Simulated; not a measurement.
# Band structure of TiO₂

Anatase (TiO₂), tetragonal, space group I4₁/amd (No. 141), with a = 3.770 Å and c = 9.555 Å. The bands below were taken from an r²SCAN calculation by the program (a plane-wave cutoff of 600 eV and 8 × 8 × 8 k-points). Dots are the computed points. Zero is the top of the valence band.

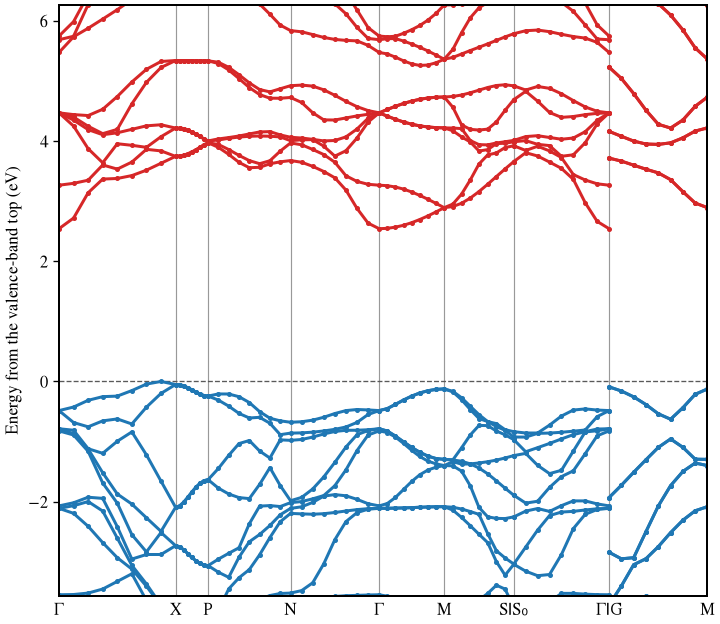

On the lines shown, the highest filled state is between X and Γ (about 12 % of the way from X), the lowest empty one at Γ. The gap between them is 2.54 eV and indirect; the smallest vertical gap is 2.89 eV, between M and Γ (about 50 % of the way from M).

| point | highest filled (eV) | lowest empty (eV) | difference (eV) |
| --- | --- | --- | --- |
| Γ | −0.48 | 2.54 | 3.03 |
| X | −0.05 | 3.75 | 3.80 |
| P | −0.24 | 3.97 | 4.21 |
| N | −0.68 | 3.68 | 4.36 |
| M | −0.12 | 2.89 | 3.02 |
| S | −0.84 | 3.66 | 4.50 |
| S₀ | −0.84 | 3.66 | 4.50 |
| G | −0.09 | 3.72 | 3.81 |

Measured cost: 10 s on 4 threads of Arm Neoverse V2, shared host (SCF, dense-mesh levels and bands, from a saved state, r2SCAN, TiO2, 6 atoms, k-mesh 8×8×8, cutoff 600 eV, dense mesh 12×12×12). The earlier runs whose files it reads are not counted.
